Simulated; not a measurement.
# SiH2O (singlet): one geometry, many settings at a displaced geometry (v1)

Aim: run SiH2O (singlet) at one geometry under a spread of methods and options, and see what each costs and gives.

The runs use an electronic-structure code, Gaussian basis; the settings change from run to run.

26 further runs of the same task are left out: 10 for a known fault of the program, 9 that didn't finish, 7 set aside as unsound or not needed.

## Step 1: The geometry

The geometry is a PBE0/def2-TZVP stationary point (not a proven minimum) with its atoms shifted at random (size 0.040 Å).

4 atoms, charge 0, spin multiplicity 1.

Atoms are counted from 1 here; the program's logs count them from 0.

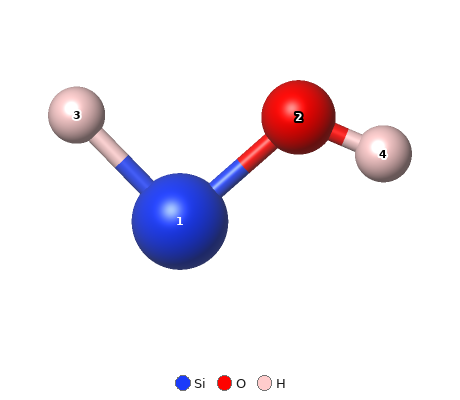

The geometry (silicon blue, oxygen red, hydrogen pink); atoms are numbered from 1 in the order of the file.

## Step 2: HF/STO-3G

Input file in.yaml:

```yaml
crystal:
  periodic: [false, false, false]
  atoms:
    - {symbol: Si, position_ang: [0.000475, -0.113484, 0.611727]}
    - {symbol: O, position_ang: [-0.000358, 0.151028, -1.032932]}
    - {symbol: H, position_ang: [0.047606, 1.414825, 0.932470]}
    - {symbol: H, position_ang: [-0.055171, -0.649996, -1.581677]}
basis:
  gaussian: {orbitals: STO-3G, fitting: {mean_field: def2-universal-jkfit}}
magnetization: {spin_polarized: true, initial_magnetization: 0}
hamiltonian: {xc: hf}
scf: {lower_state_search: off}
output: {orbitals: {seedname: orbitals}}
```

Run with:

```console
> dft run in.yaml --threads 1 --pin off --events-out ev --progress --plain --max-ram 2393MiB
```

The log of the run:

```text
Functional definition: HF
  name "HF"
  cite "Fock, Z. Phys. 61, 126 (1930) doi:10.1007/BF01340294"
  parent pbe
  exchange = exact_x
  correlation = 0
these checks for a lower state are left out or cut short: stability, starts, cluster_reference, orbital_swaps, neighbouring_geometries, increment
241 factors; integrals over basis functions are off by at most 7.5e-3 eV
mean field evaluation 1: about -9809.7262 eV, gradient 1.4e1 eV
mean field evaluation 2: about -9810.9252 eV, gradient 5.7e0 eV
mean field evaluation 4: about -9811.1452 eV, gradient 1.3e-1 eV
mean field -9811.14552576 eV, -360.5529478385 hartree, gradient 2.2e-6 eV, S^2 0.000000; 0 other end points of the search recorded, 0 dependent functions left out
reference -9811.14552576 eV, -360.5529478385 hartree; 12, 12 occupied and 4, 4 virtual orbitals, 241 factors
Total energy: -9811.14552576 eV, -360.5529478385 hartree
Checks for a lower state left out: stability, starts, cluster_reference, orbital_swaps, neighbouring_geometries, increment
```

Run time: 0.06 s. Hardware: 1 thread of Arm Neoverse V1, shared host.

From the report: ⟨S²⟩ of the determinant 0.000 (pure singlet: 0.00).

## Step 3: MP2 on RHF/STO-3G

Input file in.yaml:

```yaml
crystal:
  periodic: [false, false, false]
  atoms:
    - {symbol: Si, position_ang: [0.000475, -0.113484, 0.611727]}
    - {symbol: O, position_ang: [-0.000358, 0.151028, -1.032932]}
    - {symbol: H, position_ang: [0.047606, 1.414825, 0.932470]}
    - {symbol: H, position_ang: [-0.055171, -0.649996, -1.581677]}
basis:
  gaussian: {orbitals: STO-3G}
magnetization: {spin_polarized: false}
correlation: {method: mp2, electrons: outside_noble_gas}
accuracy: high
scf: {lower_state_search: light}
output: {forces: true}
```

Same command.

The log of the run:

```text
Functional definition: HF
  name "HF"
  cite "Fock, Z. Phys. 61, 126 (1930) doi:10.1007/BF01340294"
  parent pbe
  exchange = exact_x
  correlation = 0
268 factors; integrals over basis functions are off by at most 2.3e-8 eV
mean field evaluation 1: about -9809.6721 eV, gradient 2.0e1 eV
mean field evaluation 2: about -9809.7160 eV, gradient 2.0e1 eV
mean field evaluation 4: about -9811.1304 eV, gradient 1.1e0 eV
mean field evaluation 8: about -9811.1363 eV, gradient 1.8e-2 eV
mean field -9811.13625576 eV, -360.5526071721 hartree, gradient 8.1e-8 eV, S^2 0.000000; 0 other end points of the search recorded, 0 dependent functions left out
6 core orbitals not correlated: weight in the atoms' cores, before any rotation towards them, 1.000 or more for the frozen orbitals, at most 0.000 for the correlated occupied ones
reference -9811.13625576 eV, -360.5526071721 hartree; 6, 6 occupied and 4, 4 virtual orbitals, 268 factors
second order -2.06037816 eV of doubles, -0.00000000 eV of singles
the calculation of the forces begins
Total energy: -9813.19663392 eV, -360.6283246728 hartree
Atom 0 at     0.000475    -0.113484     0.611727 Å, force    -0.000275     0.994586     0.117331 eV/Å
Atom 1 at    -0.000358     0.151028    -1.032932 Å, force     0.104393     2.707455     1.150935 eV/Å
Atom 2 at     0.047606     1.414825     0.932470 Å, force    -0.018218    -1.536250    -0.571479 eV/Å
Atom 3 at    -0.055171    -0.649996    -1.581677 Å, force    -0.085901    -2.165791    -0.696786 eV/Å
Dipole moment:    -0.015788    -0.305885    -0.125334 e Å
```

Run time: 0.18 s. Hardware: 1 thread of Arm Neoverse V1, shared host.

## Step 4: MP2 on UHF/def2-mTZVP

Edit in.yaml of step 3 so:

```diff
@@ -8,7 +8,6 @@
 basis:
-  gaussian: {orbitals: STO-3G}
-magnetization: {spin_polarized: false}
+  gaussian: {orbitals: def2-mTZVP}
+magnetization: {spin_polarized: true, initial_magnetization: 0}
+hamiltonian: {pseudopotentials: {relativity: scalar}}
 correlation: {method: mp2, electrons: outside_noble_gas}
-accuracy: high
-scf: {lower_state_search: light}
 output: {forces: true}
```

Same command.

The log of the run:

```text
Functional definition: HF
  name "HF"
  cite "Fock, Z. Phys. 61, 126 (1930) doi:10.1007/BF01340294"
  parent pbe
  exchange = exact_x
  correlation = 0
465 factors; integrals over basis functions are off by at most 1.0e-3 eV
mean field evaluation 1: about -9945.2368 eV, gradient 2.5e1 eV
mean field evaluation 2: about -9945.2563 eV, gradient 2.5e1 eV
mean field evaluation 4: about -9947.6094 eV, gradient 1.5e0 eV
mean field evaluation 8: about -9947.6346 eV, gradient 1.3e-3 eV
mean field evaluation 16: about -9947.6349 eV, gradient 5.6e-2 eV
mean field evaluation 32: about -9947.5654 eV, gradient 8.2e-1 eV
mean field -9947.63496207 eV, -365.5688421070 hartree, gradient 6.0e-6 eV, S^2 0.027563; 3 other end points of the search recorded, 0 dependent functions left out
6 core orbitals not correlated: weight in the atoms' cores, before any rotation towards them, 1.000 or more for the frozen orbitals, at most 0.000 for the correlated occupied ones
reference -9947.63496207 eV, -365.5688421070 hartree; 6, 6 occupied and 40, 40 virtual orbitals, 465 factors
second order -7.57881897 eV of doubles, -0.00000000 eV of singles
the calculation of the forces begins
Total energy: -9955.21378104 eV, -365.8473585669 hartree
Relativity: scalar
Atom 0 at     0.000475    -0.113484     0.611727 Å, force    -0.015101     0.084346     0.269956 eV/Å
Atom 1 at    -0.000358     0.151028    -1.032932 Å, force    -0.046886     0.293984    -0.198921 eV/Å
Atom 2 at     0.047606     1.414825     0.932470 Å, force     0.015107    -0.343210    -0.243143 eV/Å
Atom 3 at    -0.055171    -0.649996    -1.581677 Å, force     0.046881    -0.035119     0.172109 eV/Å
Dipole moment:    -0.012385    -0.146118    -0.169965 e Å
```

Run time: 1.2 s. Hardware: 1 thread of Arm Neoverse V1, shared host.

From the report: ⟨S²⟩ of the determinant 0.028 (pure singlet: 0.00).

## Step 5: CISD/def2-SVP

Input file in.yaml:

```yaml
crystal:
  periodic: [false, false, false]
  atoms:
    - {symbol: Si, position_ang: [0.000475, -0.113484, 0.611727]}
    - {symbol: O, position_ang: [-0.000358, 0.151028, -1.032932]}
    - {symbol: H, position_ang: [0.047606, 1.414825, 0.932470]}
    - {symbol: H, position_ang: [-0.055171, -0.649996, -1.581677]}
basis:
  gaussian: {orbitals: def2-SVP}
correlation: {active_space: {ras: {orbitals: [6, 0, 30], electrons: 12, max_holes: 2, max_particles: 2}, fixed_orbitals: true}}
output: {forces: true}
```

Same command.

The log of the run:

```text
Functional definition: HF
  name "HF"
  cite "Fock, Z. Phys. 61, 126 (1930) doi:10.1007/BF01340294"
  parent pbe
  exchange = exact_x
  correlation = 0
401 factors; integrals over basis functions are off by at most 1.3e-3 eV
mean field evaluation 1: about -9924.3896 eV, gradient 3.1e1 eV
mean field evaluation 2: about -9924.3902 eV, gradient 3.1e1 eV
mean field evaluation 4: about -9926.3860 eV, gradient 1.9e0 eV
mean field evaluation 8: about -9926.4035 eV, gradient 8.1e-2 eV
mean field -9926.40358615 eV, -364.7886034331 hartree, gradient 1.4e-6 eV, S^2 0.000000; 0 other end points of the search recorded, 0 dependent functions left out
reference -9926.40358615 eV, -364.7886034331 hartree; 12, 12 occupied and 30, 30 virtual orbitals, 401 factors
state -9933.83137837 eV, -365.0615697622 hartree
the calculation of the forces begins
Total energy: -9933.83137837 eV, -365.0615697622 hartree
Atom 0 at     0.000475    -0.113484     0.611727 Å, force     0.011894     0.839319     0.119740 eV/Å
Atom 1 at    -0.000358     0.151028    -1.032932 Å, force    -0.086504    -0.672961    -0.638899 eV/Å
Atom 2 at     0.047606     1.414825     0.932470 Å, force     0.000087    -0.705868     0.070011 eV/Å
Atom 3 at    -0.055171    -0.649996    -1.581677 Å, force     0.074523     0.539510     0.449148 eV/Å
Dipole moment:    -0.017483    -0.285585    -0.122950 e Å
```

Wall time 1.4 s (1 thread of Arm Neoverse V1, shared host).

From the report: 45,811 determinants.

## Step 6: CCSDT(Q)/cc-pVDZ

Edit in.yaml of step 5 so:

```diff
@@ -8,4 +8,5 @@
 basis:
-  gaussian: {orbitals: def2-SVP}
-correlation: {active_space: {ras: {orbitals: [6, 0, 30], electrons: 12, max_holes: 2, max_particles: 2}, fixed_orbitals: true}}
-output: {forces: true}
+  gaussian: {orbitals: cc-pVDZ}
+magnetization: {spin_polarized: false}
+hamiltonian: {xc: {name: B3LYP}}
+correlation: {method: ccsdt_q, electrons: outside_noble_gas}
```

Launched as before.

The log of the run:

```text
Functional definition: B3LYP
  name "B3LYP"
  cite "Stephens, Devlin, Chabalowski & Frisch, J. Phys. Chem. 98, 11623 (1994) doi:10.1021/j100096a001"
  cite "Becke, Phys. Rev. A 38, 3098 (1988) doi:10.1103/PhysRevA.38.3098"
  cite "Lee, Yang & Parr, Phys. Rev. B 37, 785 (1988) doi:10.1103/PhysRevB.37.785"
  cite "Vosko, Wilk & Nusair, Can. J. Phys. 58, 1200 (1980) doi:10.1139/p80-159"
  parameter a0 = 0.2
  parameter ax = 0.72
  parameter ac = 0.81
  exchange = (1 - a0 - ax)*slater_x + ax*b88_x + a0*exact_x
  correlation = (1 - ac)*vwn_rpa_c + ac*lyp_c
768 factors; integrals over basis functions are off by at most 1.8e-7 eV
mean field evaluation 1: about -9952.7208 eV, gradient 5.0e1 eV
mean field evaluation 2: about -9952.7198 eV, gradient 5.0e1 eV
mean field evaluation 4: about -9956.9556 eV, gradient 7.9e0 eV
mean field evaluation 8: about -9957.1768 eV, gradient 3.4e-1 eV
mean field evaluation 16: about -9957.1771 eV, gradient 1.5e-5 eV
mean field -9957.17709292 eV, -365.9195089479 hartree, gradient 4.0e-6 eV, S^2 0.000000; 0 other end points of the search recorded, 0 dependent functions left out
6 core orbitals not correlated: weight in the atoms' cores, before any rotation towards them, 1.000 or more for the frozen orbitals, at most 0.000 for the correlated occupied ones
reference -9930.25921290 eV, -364.9302951026 hartree; 6, 6 occupied and 30, 30 virtual orbitals, 768 factors
second order -7.88493703 eV of doubles, -0.24052123 eV of singles
cycle   1  -8.05365036 eV  change    6.4e-2 eV  update   1.1e-1
cycle   2  -8.42251489 eV  change   -3.7e-1 eV  update   7.0e-2
cycle   3  -8.68977516 eV  change   -2.7e-1 eV  update   2.1e-2
cycle   4  -8.67619543 eV  change    1.4e-2 eV  update   7.8e-3
cycle   5  -8.66767136 eV  change    8.5e-3 eV  update   4.3e-3
cycle   6  -8.66926808 eV  change   -1.6e-3 eV  update   1.8e-3
cycle   7  -8.67019619 eV  change   -9.3e-4 eV  update   7.3e-4
cycle   8  -8.67007629 eV  change    1.2e-4 eV  update   3.7e-4
cycle   9  -8.66980087 eV  change    2.8e-4 eV  update   1.5e-4
cycle  10  -8.66994255 eV  change   -1.4e-4 eV  update   6.6e-5
cycle  11  -8.66987862 eV  change    6.4e-5 eV  update   3.2e-5
cycle  12  -8.66987497 eV  change    3.7e-6 eV  update   1.4e-5
cycle  13  -8.66988021 eV  change   -5.2e-6 eV  update   6.0e-6
cycle  14  -8.66987967 eV  change    5.4e-7 eV  update   2.1e-6
cycle  15  -8.66987955 eV  change    1.2e-7 eV  update   1.1e-6
perturbative correction -0.02707236 eV, -0.0009948908 hartree
Total energy: -9938.95616481 eV, -365.2499021902 hartree
```

Wall time 13 s (1 thread of Arm Neoverse V1, shared host); peak memory 0.27 GiB.

From the report: correlation -8.6970 eV; T1 0.011; largest double amplitude 0.09. The orbitals are Kohn-Sham ones, so correlation energy and T1 don't compare with those on Hartree-Fock orbitals.

[end of part 1 of 2]
